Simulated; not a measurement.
# AgCl: band edges and thermopower

Chlorargyrite (AgCl) in the cubic space group Fm3̄m, with a = 5.354 Å. The bands were computed in the unnamed code with LDA on 22 × 22 × 22 k-points. Transport follows from them with one relaxation time τ for all states and with bands that stay as they are when carriers are added. The cell was relaxed with the same functional.

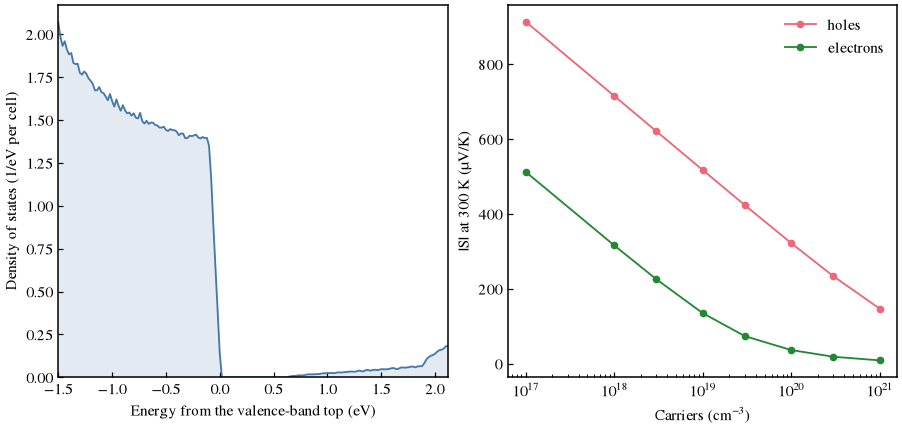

The computed gap is 0.63 eV; gaps from LDA are as a rule too small. Within 0.3 eV of the edges of the gap the cell has 0.36 states below and 0.0038 above, both spins counted. Where an edge holds more states, the same number of carriers leaves the Fermi level further out of the band, so |S| is larger for holes: 322 against 36 µV/K for electrons at 10²⁰ cm⁻³. The bands have no spin–orbit coupling, which in a crystal with Ag shifts and splits the band edges somewhat.

Measured cost of this study's runs, whether or not they are used above (unnamed code, LDA, AgCl, 2 atoms, cutoff 420 eV), all on 2 threads of Arm Neoverse V2, shared host:

| run | k-mesh | dense mesh | runs | wall time |
| --- | --- | --- | --- | --- |
| SCF | 6×6×6 | – | 1 | 0.64 s |
| cell relaxation | 8×8×8 | – | 3 | 1.3 to 3 s each |
| SCF, dense-mesh levels and bands, from a saved state | 8×8×8 | 22×22×22 | 1 | 4.1 s |
| SCF and states at listed k-points, from a saved state | 8×8×8 | – | 1 | 2.2 s |
